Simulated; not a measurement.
# The vacancy V_F in KF (Fm-3m) at charge 0, part 2 of 2

One charge state (0) of a vacancy in KF (Fm-3m), run in a cell of 54 host atoms with 1 F taken out.

Plane-wave PAW DFT, PBEsol; relaxation and single points of a defect supercell.

So far: Starting point; Geometry, PBEsol.

**3. Single point**

Level of this step: plane-wave PAW DFT, PBEsol; single point of a neutral defect supercell on the structure relaxed with PBEsol; PAW set soft_1.

Defect states can disperse in a cell of this size, so the energy is taken again at a 2×2×2 shifted mesh, on the relaxed structure. This run also reports how far each state near the gap is spread, and the spin density at the nuclei.

The sampling is now a 2×2×2 shifted mesh.

Input file q0_M1.point/input.yaml:

```yaml
crystal:
  checkpoint: "../q0_M1.relax.run"
  host: checkpoint
basis:
  ecutwfc: 420
  xc_grid: 2
hamiltonian:
  xc: pbesol
  pseudopotentials: { kind: paw, paw: { folder: soft_1 }, xc_functional: pbe }
kpoints:
  mp_grid: { grid: [2, 2, 2], shift: [0.5, 0.5, 0.5] }
magnetization:
  spin_polarized: true
  initial_magnetization: 1
  spin_locking: { lock_magnetization: hard }
scf:
  occupations: { method: fermi_dirac, width: 0.01 }
  max_iter: 100
output:
  forces: true
  eigenvalues: true
  charged_corrections:
    epsilon: 2.02
    static_epsilon: 6.21
    defect_position: [0.5, 0.5, 0.5]
  eigenstates: { localisation: true }
  populations: true
  efg: {}
checkpoint:
  read: "../q0_M1.relax.run"
  write: "../q0_M1.point.run"
  compress: false
  write_wavefunctions: false
  write_every: 100000
```

Command:

```console
> dft run input.yaml --threads 4 --pin off --max-ram 7536MiB --backend cpu --events-out ev --progress --plain --runs-dir out
```

Numbers of over 12 decimals in the logs are rounded to 6 here.

What it wrote:

```text
[...]
crystal.checkpoint: the structure is that of <dir>, a `relax` run, at its step 4: its result, under pbesol at a charge of 0 e; 53 atoms read, 0 with a starting moment; crystal.structure_sha256 for this input is
[...]
Crystal: 53 atoms, lattice volume = 1009.949 Å³
Basis set: ecut = 420 eV, 19795 PW (Γ), exchange–correlation on 160×160×160 points (8 copies of the dense FFT grid, shifted against one another)
Bands: 266, of which v1, the nominal top of the filled ones, is band 213 counted from 1 (212 counted from 0)
Symmetry: 1 space group operations
[...]
k-points: 4 of 8 (time reversal used)
[...]
Starting moments: Σ|m| = 1 μB on 53 of 53 sites; this step starts from the density that it was given
[...]
SCF iter   7: F=-61812.117493 eV  HF=-61812.117493 eV  |F-HF|=1.69e-8  |Δ(HF+E_count)|=   1.19e-6  Δρ=8.65e-7 (↑8.65e-7 ↓8.44e-7)  dr2=1.91e-8  dr2_m=6.16e-11  M=1.000 μB ∫|m|=1.009 μB  ethr=2.35e-11  ⟨swp⟩=11.4  Hψ=10661  notcnv=0
SCF 1 converged in 7 iterations: F = -61812.117493 eV  dr2 = 1.91e-8
[...]
SCF converged after 7 iterations
Stability checked in part: among states of this total moment the steps that led to this state did not find it unstable. No probe was made; neither looks for a lower state of another moment (fixed_total_moment; see scf.lower_state_search)
Magnetization: 1.0000 μB (213.0000 up, 212.0000 down)
Absolute magnetization: 1.0112 μB (∫|ρ↑−ρ↓|, with the PAW one-centre terms)
[...]
Per-site moments (μB) at R_I (Å): [(0.000374045, 1.084836), (0.000228664, 1.093792), (0.000356699, 1.092184), [... 50 left out ...]
Free energy (F): -61812.117493 eV
[...]
Internal energy: -61812.117493 eV  (E = F + TS)
E sigma→0 (E₀):  -61812.117493 eV
Fermi energy:    7.028261 (↑ 7.395323, ↓ 4.384184) eV
[...]
--- Forces (eV/Å), atoms counted from 1 ---
  atom   1  K     -0.00018679     0.00070352     0.00145184
  atom   2  F     -0.00142854    -0.00228363    -0.00257454
  [... 19 atoms left out ...]
  atom  22  F     -0.01237983     0.00378103    -0.00634885
  [... 1 atom left out ...]
  atom  24  F     -0.00396275     0.01081920    -0.01232540
  [... 3 atoms left out ...]
  atom  28  K      0.00103119    -0.00227533     0.01591361
  [... 3 atoms left out ...]
  atom  32  K     -0.00144906     0.01840182     0.00428036
  [... 1 atom left out ...]
  atom  34  K     -0.01850668     0.00321212     0.00249669
  [... 4 atoms left out ...]
  atom  39  F     -0.01319425     0.01112923    -0.00027992
  [... 3 atoms left out ...]
  atom  43  F     -0.00940190     0.00098791     0.01544207
  atom  44  K      0.01913560    -0.00903706    -0.00144945
  [... 1 atom left out ...]
  atom  46  K      0.00725273    -0.01402257     0.00573666
  [... 3 atoms left out ...]
  atom  50  K      0.00353734    -0.00170197    -0.01975469
  [... 3 atoms left out ...]
  max |Σ_I F_I| component: 6.96e-7 eV/Å
--- PAW observables at the nuclei: V_zz in 10²¹ V/m², potentials from the cell's mean, atoms counted from 1 ---
  [... 42 lines on atoms farther from the defect left out ...]
  atom  22  F  V_zz =    +0.116475   η = 0.3864   by run symmetry: allowed
            electrostatic potential = -736.114746 V   contact ρ = 3116.078794 e/Å³   contact ρ_s (e/Å³): all electrons +0.088373, valence +0.093878
  [... 2 lines on atoms farther from the defect left out ...]
  atom  24  F  V_zz =    +0.114608   η = 0.5536   by run symmetry: allowed
[...]
atom  28  K  V_zz =    +0.586860   η = 0.0325   by run symmetry: allowed
[...]
atom  32  K  V_zz =    +0.578132   η = 0.0312   by run symmetry: allowed
[...]
atom  34  K  V_zz =    +0.593055   η = 0.0532   by run symmetry: allowed
[...]
atom  39  F  V_zz =    +0.111356   η = 0.5215   by run symmetry: allowed
[...]
atom  43  F  V_zz =    +0.117921   η = 0.4492   by run symmetry: allowed
[...]
atom  44  K  V_zz =    +0.575118   η = 0.0459   by run symmetry: allowed
[...]
atom  46  K  V_zz =    +0.597837   η = 0.0615   by run symmetry: allowed
[...]
atom  50  K  V_zz =    +0.585136   η = 0.0240   by run symmetry: allowed
[...]
--- Band table (eV; the first three rows and the last of 8) ---
[...]
[... further k-points left out ...]
--- Löwdin populations: 53 sites ---
  site symbol       q [e]    m [muB]
     0      K      8.1463     0.0033
     1      F      7.7738     0.0002
  [... 19 atoms left out ...]
    21      F      7.7759     0.0040
  [... 1 atom left out ...]
    23      F      7.7760     0.0041
  [... 3 atoms left out ...]
    27      K      8.2439     0.1199
  [... 3 atoms left out ...]
    31      K      8.2440     0.1200
  [... 1 atom left out ...]
    33      K      8.2437     0.1197
  [... 4 atoms left out ...]
    38      F      7.7760     0.0041
  [... 3 atoms left out ...]
    42      F      7.7760     0.0041
    43      K      8.2438     0.1198
  [... 1 atom left out ...]
    45      K      8.2439     0.1200
  [... 3 atoms left out ...]
    49      K      8.2439     0.1199
  [... 3 atoms left out ...]
  spilling = 0.005516 (of n_electrons = 425.000000)
```

Elapsed: 3.2 min, on 4 threads of Intel Xeon Platinum 8259CL at 2.50GHz (Skylake/Cascade Lake), shared host; peak memory 5.2 GiB; 11 min of CPU time.

Under PBEsol at a 2×2×2 shifted mesh the largest force component on this structure is 0.02 eV/Å.

From eigenstates.tsv, first k-point; energies on the run's zero. The participation number counts the atoms that a state is spread over, of 53; bands count from 0.

```tsv
spin	band	energy (eV)	occupation	participation	largest share on	share
down	206	1.347	1.00	18.7	F20	0.08
down	207	1.349	1.00	20.8	F35	0.07
down	208	1.349	1.00	19.7	F45	0.09
down	209	1.349	1.00	18.7	F8	0.08
down	210	1.386	1.00	22.0	F35	0.06
down	211	1.386	1.00	21.8	F47	0.06
down	212	7.370	0.00	23.6	K28	0.08
down	213	8.439	0.00	29.4	K28	0.07
down	214	9.179	0.00	46.7	F53	0.03
down	215	9.505	0.00	28.3	K50	0.08
down	216	9.506	0.00	28.3	K46	0.08
up	207	1.347	1.00	19.3	F10	0.08
up	208	1.347	1.00	20.7	F47	0.07
up	209	1.347	1.00	18.5	F8	0.08
up	210	1.384	1.00	21.7	F35	0.06
up	211	1.385	1.00	21.6	F47	0.06
up	212	6.604	1.00	10.2	K28	0.13
up	213	8.104	0.00	49.1	K28	0.03
up	214	9.037	0.00	40.5	K32	0.04
up	215	9.219	0.00	17.9	K28	0.10
up	216	9.221	0.00	17.9	K46	0.11
up	217	9.596	0.00	33.1	K44	0.05
```

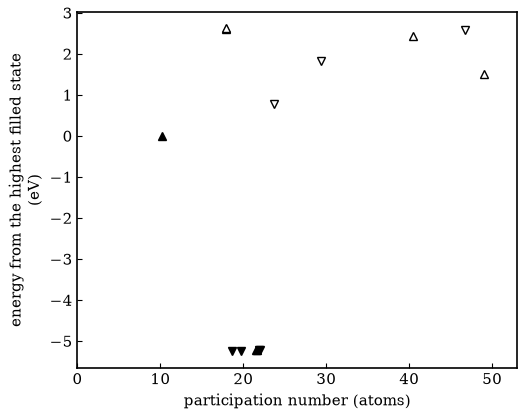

States next to the filling edge at the first k-point: energy against spread. Filled marks are occupied, open marks empty; triangles up and down are the spins.

Under PBEsol at the first k-point of a 2×2×2 shifted mesh, the highest filled state is spin up, spread over 10 of 53 atoms, and the lowest empty one, 0.77 eV above it, is spin down, spread over 24 of 53 atoms.

Löwdin populations of the atoms near the centre, and their excess over far atoms of the same element, which can also hold differences between inequivalent host sites (the log counts sites from 0):

```tsv
atom	distance from the centre (Å)	electrons	excess
K28	2.75	8.244	0.100
K46	2.75	8.244	0.100
K44	2.75	8.244	0.100
K32	2.75	8.244	0.100
K50	2.76	8.244	0.100
K34	2.76	8.244	0.100
F24	3.76	7.776	0.002
F22	3.76	7.776	0.002
```

The atoms' spheres hold 0.13 of the 1 μB, none over 0.02 μB.

Isotropic hyperfine couplings from the contact spin densities (Fermi contact term with core polarisation, no dipolar part), the largest:

```tsv
atom	isotope	distance from the centre (Å)	contact spin density (e/Å³)	A (MHz)
F45	19F	3.77	0.0884	55.1
F10	19F	3.76	0.0884	55.1
F22	19F	3.76	0.0884	55.1
F33	19F	3.77	0.0883	55.0
F26	19F	3.77	0.0882	55.0
F29	19F	3.77	0.0881	55.0
F43	19F	3.76	0.0881	54.9
F16	19F	3.76	0.0880	54.9
F24	19F	3.76	0.0878	54.7
F39	19F	3.76	0.0877	54.7
```

From the caveats of place-levels on the PBEsol run of this state at a 2×2×2 shifted mesh, each cut to its opening words:

- charge 0 (1 μB): its alignment with the host at atomic sites is doubtful: the cell is too small to show whether the defect's potential has decayed: take a larger one

**4. What came out**

```yaml
charge: 0
total_moment: 1.00 μB, locked in the input
energy_gained_in_the_first_finished_relaxation_of_this_state_as_set_up: 0.24 eV, from the randomly displaced start
largest_displacement_from_the_ideal_sites: 0.10 Å
atoms_nearest_to_the_centre: K 2.75, K 2.75, K 2.75, K 2.75, K 2.76, K 2.76 Å
highest_filled_state_at_the_first_k_point: spin up, spread over 10 of 53 atoms
lowest_empty_state_at_the_first_k_point: 0.77 eV above it, spin down, spread over 24 of 53 atoms
largest_contact_hyperfine_coupling: 55 MHz (19F, F45)
```

In words: At charge 0 the cell relaxes by 0.24 eV from its start (a figure that depends in part on that start) in its first finished relaxation; after the last one (PBEsol) atoms stand up to 0.10 Å from the ideal sites; at the first k-point the highest filled state is spread over 10 of 53 atoms and the lowest empty one lies 0.77 eV above it. place-levels (PBEsol) holds charge 0 at 1 μB, and puts (+1/0) at 4.87 eV and (0/−1) at 6.25 eV (with band filling) above the valence top, with a gap of 6.15 eV. The energy fell by 0.236 eV from the randomly displaced start; against the sites as typed, K34 ends farthest off, by 0.10 Å, once the mean shift is taken out. Limits: PBEsol makes the gap too small and tends to spread out bound carriers.

[Logs are printed without paths, hosts, clocks, repeated set-up lines and the standing remarks that a program may print on its own settings, such as how far it seeks lower states.]

[Hosts, paths, dates, database ids (printed as entryN), source tags and the programs' standing remarks are cut or masked in the printed files.]

[A defect's name tells the site on which it was built; relaxed atoms can leave that site.]

[For some hosts the program warned that the k-mesh of the response run may be too coarse for force constants and the static dielectric constant; such warnings are not shown here.]
